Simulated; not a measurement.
# Au: alloying with Ag

A solid solution between Au and its Ag analogue is modelled by ordered cells of 3 atoms. Wanted: mixing energy, departure from Vegard's rule, gap.

Method: DFT PBE, scalar-relativistic, plane waves, PAW.

2 further runs of the same task are left out: 2 set aside as unsound or not needed.

**What was measured.**

From “Polycyclic aromatic chains on metals and insulating layers by repetitive [3+2] cycloadditions”, 2020, pmc:7083871, for a bulk crystal of Ag: lattice constant a 4.085 Å.

How close the calculation comes is told below.

## (1) The structure to begin with

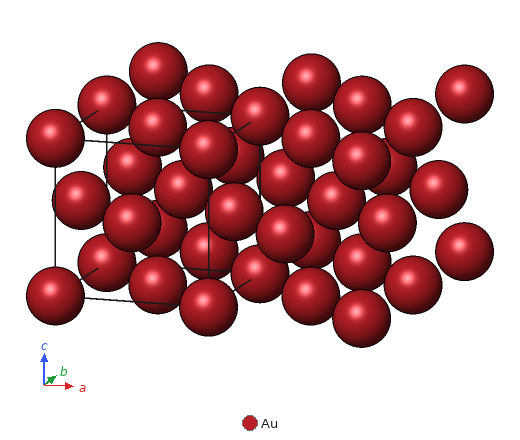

Start, viewed slightly off an axis; gold red. 2×2×1 cells are drawn. Atoms on the faces are drawn again on the opposite ones. The cell drawn here is the conventional one.

Structure file:

```cif
data_structure
_symmetry_space_group_name_H-M 'Fm-3m'
_symmetry_Int_Tables_number 225
_cell_length_a 4.1579
_cell_length_b 4.1579
_cell_length_c 4.1579
_cell_angle_alpha 90.000
_cell_angle_beta 90.000
_cell_angle_gamma 90.000
_cell_volume 71.88
loop_
_atom_site_label
_atom_site_type_symbol
_atom_site_symmetry_multiplicity
_atom_site_Wyckoff_symbol
_atom_site_fract_x
_atom_site_fract_y
_atom_site_fract_z
_atom_site_occupancy
Au1 Au 4 a 0.00000 0.00000 0.00000 1
```

It goes back to an entry of the Materials Project.

This cell was relaxed beforehand with the same method: volume 17.97 Å³/atom, gap on the mesh none (metal).

## (2) Probe: one point at the start (Ag, the other end member)

input.yaml reads:

```yaml
crystal:
  lattice:
    - [0.0, 2.1714112292, 2.1714112292]
    - [2.1714112292, 0.0, 2.1714112292]
    - [2.1714112292, 2.1714112292, 0.0]
  atoms:
    - { symbol: Ag, position: [0.0, 0.0, 0.0] }
basis:
  ecutwfc: 420
kpoints:
  mp_grid: { grid: [8, 8, 8] }
hamiltonian:
  xc: pbe
scf:
  occupations: { method: gaussian, width: 0.1 }
output:
  forces: true
  stress: true
  eigenvalues: true
```

The run is started by

```bash
> dft run input.yaml --threads 1 --pin off --max-ram 2560MiB --backend cpu --events-out ev --progress --plain --runs-dir out
```

Log, shortened:

```text
[...]
SCF converged after 6 iterations
Free energy (F): -7590.455419 eV
[...]
E sigma→0 (E₀):  -7590.454583 eV
Entropy (-TS):   -0.001671 eV (-1.671 meV/atom)
Fermi energy:    13.363918 eV
[...]
--- Forces (eV/Å), atoms counted from 1 ---
  atom   1  Ag    -0.00000000     0.00000000     0.00000000
[...]
--- Stress (GPa, compression-positive) ---
       -7.934073      -0.000000      -0.000000
        0.000000      -7.934073      -0.000000
        0.000000       0.000000      -7.934073
  P = ⅓ Tr σ = -7.9341 GPa (-79.341 kbar)
--- Band table (eV; the first three rows and the last of 29) ---
  k-point 0: bands = ["-77.9359", "-41.3757", "-41.3757", "-41.3757", "7.0517", "9.3868", "9.3868", "9.3868", "10.1343", "10.1343", "29.0137", "31.5395", "31.5395", "31.5395"]
[...]
```

It took 1.2 s on 1 thread of Arm Neoverse V1, shared host; peak memory 0.25 GiB.

Read-out: pressure -7.9 GPa, largest force 0.00 eV/Å, gap on this mesh none (metal). By this gap the next run takes a mesh of 16×16×16.

## (3) Full relaxation (Ag, the other end member)

input.yaml, as its differences from that of step 2:

```diff
@@ -10,3 +10,3 @@
 kpoints:
-  mp_grid: { grid: [8, 8, 8] }
+  mp_grid: { grid: [16, 16, 16] }
 hamiltonian:
@@ -19 +19,6 @@
   eigenvalues: true
+relax:
+  adjacent_minimum: "off"
+  f_tol: 0.01
+  max_steps: 60
+  cell: { stress_tol: 0.1 }
```

The run is started by

```bash
> dft run input.yaml --threads 1 --pin off --max-ram 2560MiB --backend cpu --events-out ev --progress --plain --runs-dir out
```

Log:

```text
Warning: RAYON_NUM_THREADS=1 ignored (pool sized by the plan → 1); use --threads N
Engine: dft, aarch64-unknown-linux-gnu
Pseudopotentials: kind: paw
Pseudopotential: Ag, paw, valence charge 19, recommended cutoff 420 eV (normal), Ag.paw
Functional definition: PBE
  parameter kappa = 0.804
  parameter beta = 0.06672455060314922
  exchange = pbe_x(kappa = kappa, mu = beta*pi^2/3)
  correlation = pbe_c(beta = beta)
Crystal: 1 atoms, lattice volume = 20.477 Å³
Basis set: ecut = 420 eV, 411 PW (Γ), exchange–correlation on 48×48×48 points (8 copies of the dense FFT grid, shifted against one another)
Bands: 14, of which v1, the nominal top of the filled ones, is band 10 counted from 1 (9 counted from 0)
Symmetry: 48 space group operations
Space group: Fm-3m (ITA 225), of the structure as read, at distance tolerance 2.7e-5 Å
k-points: 145 of 4096
Non-local potential: Ag, projectors of the file, l = 0: 3, l = 1: 2, l = 2: 2, l = 3: 1
PAW form: soft (Blöchl's): semilocal exchange-correlation on the pseudo side does not see the compensation charge
PAW one-centre angular grid: Ag, 590 points (default); XC on 64 Gauss nodes
Initial density: superposition of atomic densities (neutral atoms: chi_scale 0, normalization atom), corrected by the library's trained network
Initial wavefunctions: pseudopotential atomic-orbital guess
Functional: x = pbe(κ = 0.804, μ = 0.2195149727645171), c = pbe(β = 0.06672455060314922)
SCF iter   1: F=—  HF=-7590.474805 eV  |F-HF|=—  |Δ(HF+E_count)|=         —  Δρ=1.02e-3  dr2=9.52e-5  ethr=1.77e-3  ⟨swp⟩=4.8  Hψ=9955  notcnv=0
preconditioner: auto → none  [insulator: Δε(μ)=0.102 eV  Ē_g=14.531 eV  σ=0.100 eV  W_gap=0.52  n_scr=8 (ndim 8)  ℏωp=27.2 eV  f_vac=0.000  D(μ)=0.20/eV (n_scr^D=0)  ε∞_Penn≈4.5]
SCF iter   2: F=—  HF=-7590.474976 eV  |F-HF|=—  |Δ(HF+E_count)|=   1.71e-4  Δρ=4.96e-4  dr2=2.15e-5  ethr=5.01e-7  ⟨swp⟩=2.3  Hψ=4426  notcnv=0
SCF iter   3: F=—  HF=-7590.474981 eV  |F-HF|=—  |Δ(HF+E_count)|=   4.80e-6  Δρ=2.64e-4  dr2=2.69e-6  ethr=1.13e-7  ⟨swp⟩=2.0  Hψ=2774  notcnv=0
SCF iter   4: F=—  HF=-7590.474989 eV  |F-HF|=—  |Δ(HF+E_count)|=   8.09e-6  Δρ=5.72e-5  dr2=1.36e-7  ethr=1.41e-8  ⟨swp⟩=2.0  Hψ=2706  notcnv=0
iter 5 did not close the SCF: its close was put off for the readings that it lacked (scf_convergence_deferred on its scf_iter line)
SCF iter   5: F=-7590.474990 eV  HF=-7590.474990 eV  |F-HF|=6.57e-9  |Δ(HF+E_count)|=   4.58e-7  Δρ=6.35e-6  dr2=1.45e-9  ethr=7.15e-10  ⟨swp⟩=2.0  Hψ=2759  notcnv=0
SCF iter   6: F=-7590.474990 eV  HF=-7590.474990 eV  |F-HF|=2.27e-11  |Δ(HF+E_count)|=   6.97e-9  Δρ=3.74e-7  dr2=5.53e-12  ethr=7.62e-12  ⟨swp⟩=2.7  Hψ=6378  notcnv=0
SCF 1 converged in 6 iterations: F = -7590.474990 eV  dr2 = 5.53e-12
relax step   1: F+E_penalty+E_count = -7590.47498960 eV  Δ(F+E_penalty+E_count) = +0.000e0 eV  max|allowed force component| = 0.000e0 eV/Å  Δτ_max = 0.0000 Å  P = -8.396 GPa  Ω = 20.477 Å³  (6 SCF iters, dr2 threshold 1.00e-7 eV, accepted)
Crystal: 1 atoms, lattice volume = 17.625 Å³
Basis set: ecut = 420 eV, 331 PW (Γ), exchange–correlation on 48×48×48 points (8 copies of the dense FFT grid, shifted against one another)
Initial density: handed on by an earlier stage of this run
Initial wavefunctions: those handed on with the density
iter 1 solved again at ethr=2.08e-4 eV; its pass at ethr=3.10e-3 eV (dr2=3.95e-2 eV) is discarded
SCF iter   1: F=—  HF=-7590.567042 eV  |F-HF|=—  |Δ(HF+E_count)|=         —  Δρ=1.42e-2  dr2=3.97e-2  ethr=2.08e-4  ⟨swp⟩=1.0  Hψ=13904  notcnv=0
preconditioner: auto → none  [metal: Δε(μ)=0.032 eV  Ē_g=15.793 eV  σ=0.100 eV  W_gap=0.18  n_scr=8 (ndim 8)  ℏωp=29.3 eV  f_vac=0.000  D(μ)=0.33/eV (n_scr^D=0)]
SCF iter   2: F=—  HF=-7590.558305 eV  |F-HF|=—  |Δ(HF+E_count)|=   8.74e-3  Δρ=8.34e-3  dr2=7.05e-3  ethr=2.08e-4  ⟨swp⟩=2.1  Hψ=3556  notcnv=0
SCF iter   3: F=—  HF=-7590.556030 eV  |F-HF|=—  |Δ(HF+E_count)|=   2.28e-3  Δρ=2.01e-3  dr2=3.70e-4  ethr=3.71e-5  ⟨swp⟩=2.4  Hψ=3351  notcnv=0
SCF iter   4: F=—  HF=-7590.555957 eV  |F-HF|=—  |Δ(HF+E_count)|=   7.34e-5  Δρ=1.52e-4  dr2=1.34e-6  ethr=1.95e-6  ⟨swp⟩=2.0  Hψ=2473  notcnv=0
SCF iter   5: F=—  HF=-7590.555929 eV  |F-HF|=—  |Δ(HF+E_count)|=   2.79e-5  Δρ=2.29e-5  dr2=4.14e-8  ethr=5.26e-10  ⟨swp⟩=5.1  Hψ=9819  notcnv=0
SCF iter   6: F=-7590.555929 eV  HF=-7590.555929 eV  |F-HF|=0.00e0  |Δ(HF+E_count)|=   1.26e-8  Δρ=9.98e-7  dr2=4.87e-11  ethr=2.18e-10  ⟨swp⟩=1.6  Hψ=6475  notcnv=0
SCF 2 converged in 6 iterations: F = -7590.555929 eV  dr2 = 4.87e-11
relax step   2: F+E_penalty+E_count = -7590.55592882 eV  Δ(F+E_penalty+E_count) = -8.094e-2 eV  max|allowed force component| = 0.000e0 eV/Å  Δτ_max = 0.0000 Å  P = +1.153 GPa  Ω = 17.625 Å³  energy of the carried Pulay correction = +1.078e-3 eV  (6 SCF iters, dr2 threshold 1.00e-7 eV, accepted)
Crystal: 1 atoms, lattice volume = 17.927 Å³
Basis set: ecut = 420 eV, 339 PW (Γ), exchange–correlation on 48×48×48 points (8 copies of the dense FFT grid, shifted against one another)
iter 1 solved again at ethr=2.78e-6 eV; its pass at ethr=3.10e-3 eV (dr2=5.28e-4 eV) is discarded
SCF iter   1: F=—  HF=-7590.556647 eV  |F-HF|=—  |Δ(HF+E_count)|=         —  Δρ=1.66e-3  dr2=5.66e-4  ethr=2.78e-6  ⟨swp⟩=1.8  Hψ=13244  notcnv=0
preconditioner: auto → none  [metal: Δε(μ)=0.026 eV  Ē_g=15.769 eV  σ=0.100 eV  W_gap=0.14  n_scr=8 (ndim 8)  ℏωp=29.1 eV  f_vac=0.000  D(μ)=0.32/eV (n_scr^D=0)]
SCF iter   2: F=—  HF=-7590.556526 eV  |F-HF|=—  |Δ(HF+E_count)|=   1.21e-4  Δρ=1.01e-3  dr2=1.03e-4  ethr=2.78e-6  ⟨swp⟩=2.1  Hψ=2903  notcnv=0
SCF iter   3: F=—  HF=-7590.556488 eV  |F-HF|=—  |Δ(HF+E_count)|=   3.79e-5  Δρ=2.56e-4  dr2=6.30e-6  ethr=5.40e-7  ⟨swp⟩=2.2  Hψ=2913  notcnv=0
SCF iter   4: F=—  HF=-7590.556468 eV  |F-HF|=—  |Δ(HF+E_count)|=   2.00e-5  Δρ=2.13e-5  dr2=2.60e-8  ethr=5.26e-10  ⟨swp⟩=2.8  Hψ=7458  notcnv=0
SCF iter   5: F=-7590.556468 eV  HF=-7590.556468 eV  |F-HF|=2.15e-10  |Δ(HF+E_count)|=   1.86e-8  Δρ=1.71e-6  dr2=1.60e-10  ethr=1.37e-10  ⟨swp⟩=1.4  Hψ=6263  notcnv=0
SCF 3 converged in 5 iterations: F = -7590.556468 eV  dr2 = 1.60e-10
relax step   3: F+E_penalty+E_count = -7590.55646816 eV  Δ(F+E_penalty+E_count) = -5.393e-4 eV  max|allowed force component| = 0.000e0 eV/Å  Δτ_max = 0.0000 Å  P = -0.419 GPa  Ω = 17.927 Å³  energy of the carried Pulay correction = +9.567e-4 eV  (5 SCF iters, dr2 threshold 1.00e-7 eV, accepted)
[... 8 lines left out ...]
relax step   4: F+E_penalty+E_count = -7590.55661075 eV  Δ(F+E_penalty+E_count) = -1.426e-4 eV  max|allowed force component| = 0.000e0 eV/Å  Δτ_max = 0.0000 Å  P = -0.013 GPa  Ω = 17.845 Å³  energy of the carried Pulay correction = +9.893e-4 eV  (4 SCF iters, dr2 threshold 1.00e-7 eV, accepted)
Basis set: ecut = 420 eV, 339 PW (Γ), exchange–correlation on 40×40×40 points (8 copies of the dense FFT grid, shifted against one another)
Initial wavefunctions: pseudopotential atomic-orbital guess (no wavefunctions were taken with the density)
iter 1 solved again at ethr=3.01e-8 eV; its pass at ethr=3.10e-3 eV (dr2=5.72e-6 eV) is discarded
SCF iter   1: F=—  HF=-7590.555526 eV  |F-HF|=—  |Δ(HF+E_count)|=         —  Δρ=3.87e-4  dr2=4.24e-6  ethr=3.01e-8  ⟨swp⟩=3.1  Hψ=15224  notcnv=0
preconditioner: auto → none  [metal: Δε(μ)=0.042 eV  Ē_g=15.798 eV  σ=0.100 eV  W_gap=0.22  n_scr=8 (ndim 8)  ℏωp=29.2 eV  f_vac=0.000  D(μ)=0.33/eV (n_scr^D=0)]
SCF iter   2: F=—  HF=-7590.555535 eV  |F-HF|=—  |Δ(HF+E_count)|=   9.04e-6  Δρ=1.81e-4  dr2=1.44e-6  ethr=2.23e-8  ⟨swp⟩=2.2  Hψ=3368  notcnv=0
SCF iter   3: F=—  HF=-7590.555525 eV  |F-HF|=—  |Δ(HF+E_count)|=   9.98e-6  Δρ=7.85e-5  dr2=2.30e-7  ethr=7.56e-9  ⟨swp⟩=2.4  Hψ=2787  notcnv=0
SCF iter   4: F=—  HF=-7590.555525 eV  |F-HF|=—  |Δ(HF+E_count)|=   2.11e-7  Δρ=9.83e-6  dr2=3.27e-9  ethr=1.21e-9  ⟨swp⟩=2.4  Hψ=3264  notcnv=0
SCF iter   5: F=-7590.555525 eV  HF=-7590.555525 eV  |F-HF|=3.64e-12  |Δ(HF+E_count)|=   8.06e-9  Δρ=1.58e-7  dr2=1.81e-12  ethr=1.00e-12  ⟨swp⟩=2.6  Hψ=7987  notcnv=0
SCF 5 converged in 5 iterations: F = -7590.555525 eV  dr2 = 1.81e-12
relax step   5: F+E_penalty+E_count = -7590.55552510 eV  Δ(F+E_penalty+E_count) = +1.086e-3 eV  max|allowed force component| = 0.000e0 eV/Å  Δτ_max = 0.0000 Å  P = -0.015 GPa  Ω = 17.845 Å³  stress off target by 1.52e-2 GPa  SCF on the basis re-selected at this cell (its energy is not comparable with the rows above)  (5 SCF iters)
basis re-selected at this cell: Δ(F+E_penalty+E_count) = +1.086e-3 eV, ΔP = -0.002 GPa vs the last step (what re-selecting the basis moved, of the pressure what is left beyond the Pulay correction that the steps carried, after the strain that the cell walked since its last selection, with what the two solves' SCF thresholds leave and, on support functions, any second-order correction that the steps lacked; it is no measure of the basis error at this ecutwfc). The dense FFT grid was sized anew with the basis: this SCF ran on 20×20×20 points, the steps before it on 24×24×24, so part of this shift can come from that change (see relax.cell in the input reference). This SCF's stress stands 1.52e-2 GPa from its target on what of the cell is left free (relax.cell.stress_tol is 1.00e-1 GPa) and its largest allowed force component is 0.00e0 eV/Å (relax.f_tol is 1.00e-2 eV/Å): within both
SCF converged after 5 iterations
Free energy (F): -7590.555525 eV
Harris-Foulkes:  -7590.555525 eV  (|F-HF|=3.64e-12)
Internal energy: -7590.553888 eV  (E = F + TS)
E sigma→0 (E₀):  -7590.554706 eV
Entropy (-TS):   -0.001637 eV (-1.637 meV/atom)
Fermi energy:    16.310104 eV
--- Per-component energies (eV) ---
  E_band       = -250.791248
  E_kinetic    = 526.979627
  E_local      = -2264.641008  (includes V_loc(G=0)·N_el)
  E_nonlocal   = 80.049797
  E_hartree    = 1026.525474
  E_xc         = -184.720664
  E_vxc        = -234.693753  (∫ρ·V_xc dr)
  E_paw        = -3902.025485  (= ΣΔE_a)
  E_vpaw       = -411.537196  (= ΣTr[D̂ρ^β])
  E_aug_tail   = 0.000328  (compensation charges beyond the density's cutoff)
  E_ewald      = -2872.721958
  E_smearing   = -0.001637  (= −TS)
  E_closure    = -0.000000  (closes the sum)
  Σ components = -7590.555525   (vs F -7590.555525, Δ=0.00e0)
--- Forces (eV/Å), atoms counted from 1 ---
  atom   1  Ag     0.00000000     0.00000000     0.00000000
  max |Σ_I F_I| component: 1.23e-32 eV/Å
--- Stress (GPa, compression-positive) ---
       -0.015183      -0.000000       0.000000
       -0.000000      -0.015183      -0.000000
        0.000000      -0.000000      -0.015183
  P = ⅓ Tr σ = -0.0152 GPa (-0.152 kbar)
--- Band table (eV; the first three rows and the last of 145) ---
  k-point 0: bands = ["-75.4928", "-38.8984", "-38.8984", "-38.8984", "8.9011", "11.7291", "11.7291", "11.7291", "12.6872", "12.6872", "32.1449", "35.4656", "35.4656", "35.4656"]
  k-point 1: bands = ["-75.4923", "-38.9036", "-38.8992", "-38.8992", "9.0191", "11.7034", "11.7608", "11.7608", "12.6754", "12.6754", "32.1484", "34.4731", "35.5019", "35.5019"]
  k-point 2: bands = ["-75.4908", "-38.9185", "-38.9014", "-38.9014", "9.3564", "11.6497", "11.8392", "11.8392", "12.6563", "12.6563", "31.5427", "33.1585", "35.5759", "35.5759"]
  k-point 144: bands = ["-75.4746", "-38.9899", "-38.9899", "-38.9519", "10.9176", "11.4832", "11.4832", "12.6996", "13.6184", "22.1377", "22.1377", "23.0267", "24.2918", "38.4324"]
--- Relaxed structure (4 steps of the walk, 4 accepted, 1 SCFs on fresh bases) ---
  F+E_penalty+E_count = -7590.55552510 eV   max|allowed force component| = 0.000e0 eV/Å   (the final SCF, on the basis selected at the relaxed cell)
  cell:  # Å, volume = 17.8454 Å³
    - [-2.1177640011722294e-34, 2.0741095529574474, 2.0741095529574474]
    - [2.0741095529574474, 5.891523913035527e-35, 2.0741095529574474]
    - [2.0741095529574474, 2.0741095529574474, 1.878918437130249e-34]
  atoms:
    - { symbol: Ag, position: [0.0, 0.0, 0.0] }
```

Run time: 13 s. Hardware: 1 thread of Arm Neoverse V1, shared host; peak memory 0.31 GiB.

Step by step:

```csv
step,E - E(step 1) (eV/cell),largest force component (eV/Å),pressure (GPa),volume (Å³)
1,0.0000,0.0000,-8.40,20.48
2,-0.0809,0.0000,1.15,17.63
3,-0.0815,0.0000,-0.42,17.93
4,-0.0816,0.0000,-0.01,17.85
5,-0.0805,0.0000,-0.02,17.85
```

Step 1 is the start. Step 5 repeats the geometry before it on a plane-wave basis chosen anew for that cell, so its energy need not be comparable with the rows above.

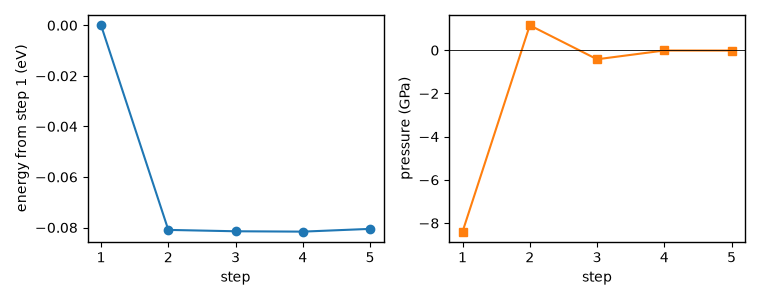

Energy and pressure along the relaxation.

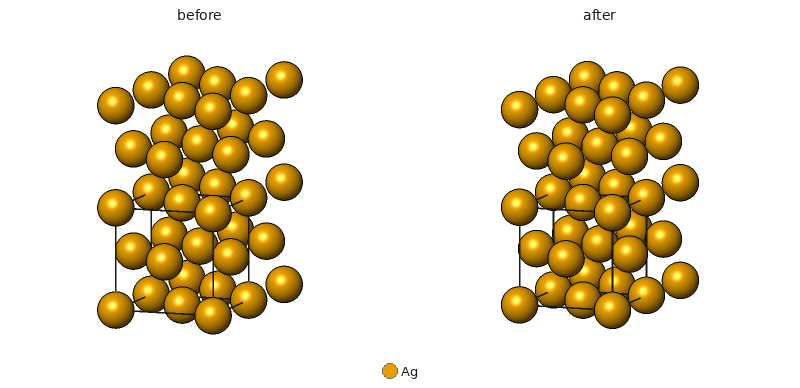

Before and after, at one scale.

Lengths and angles in the start's conventional setting:

|  | before | after | change |
| --- | --- | --- | --- |
| a (Å) | 4.343 | 4.148 | -4.5 % |
| b (Å) | 4.343 | 4.148 | -4.5 % |
| c (Å) | 4.343 | 4.148 | -4.5 % |
| volume (Å³/atom) | 20.48 | 17.85 | -12.8 % |
| shortest distance (Å) | 3.071 | 2.933 | -4.5 % |
| space group (0.01 Å) | Fm-3m | Fm-3m | same |

Forces and stress were held to the start's 48 operations: a distortion of lower symmetry was not tested.

## (4) Variant: mp_grid.grid [24, 24, 24], dispersion d4, ecutwfc left out

input.yaml reads:

```yaml
crystal:
  lattice:
    - [0.0, 2.074109553, 2.074109553]
    - [2.074109553, 0.0, 2.074109553]
    - [2.074109553, 2.074109553, 0.0]
  atoms:
    - { symbol: Ag, position: [0.0, 0.0, 0.0] }
kpoints:
  mp_grid: { grid: [24, 24, 24] }
hamiltonian:
  xc: pbe
  dispersion: d4
scf:
  occupations: { method: gaussian, width: 0.1 }
output:
  forces: true
  eigenvalues: true
  stress: true
```

The run is started by

```bash
> dft run input.yaml --threads 1 --pin off --max-ram 2560MiB --backend cpu --events-out ev --progress --plain --runs-dir out
```

Log, shortened:

```text
Warning: RAYON_NUM_THREADS=1 ignored (pool sized by the plan → 1); use --threads N
[...]
Pseudopotentials: kind: paw
Pseudopotential: Ag, paw, valence charge 19, recommended cutoff 420 eV (normal), Ag.paw
Functional definition: PBE
[...]
Crystal: 1 atoms, lattice volume = 17.845 Å³
Basis set: ecut = 420 eV, 339 PW (Γ), exchange–correlation on 40×40×40 points (8 copies of the dense FFT grid, shifted against one another)
[...]
--- Forces (eV/Å), atoms counted from 1 ---
  atom   1  Ag    -0.00000000     0.00000000     0.00000000
[...]
--- Stress (GPa, compression-positive) ---
       -4.619470       0.000000      -0.000000
        0.000000      -4.619470       0.000000
       -0.000000      -0.000000      -4.619470
  P = ⅓ Tr σ = -4.6195 GPa (-46.195 kbar)
--- Band table (eV; the first three rows and the last of 413) ---
  k-point 0: bands = ["-75.4953", "-38.9006", "-38.9006", "-38.9006", "8.9011", "11.7277", "11.7277", "11.7277", "12.6855", "12.6855", "32.1447", "35.4656", "35.4656", "35.4656"]
[...]
```

Run time: 5.5 s. Hardware: 1 thread of Arm Neoverse V1, shared host; peak memory 0.35 GiB.

| run | ending | energy change | pressure (GPa) | gap (eV) | force (eV/Å) | cycles | time |
| --- | --- | --- | --- | --- | --- | --- | --- |
| step 3 | converged | 0 | 0.0 | 0.00 | 0.00 | - | 13 s |
| variant | converged | -544.5 meV/atom (offset of the dispersion model) | -4.6 | 0.00 | 0.00 | 6 | 5.5 s |

Changing the k-point mesh and dispersion term moves the energy by -544.5 meV/atom, and the pressure goes from 0.0 to -4.6 GPa.

[end of part 1 of 3]
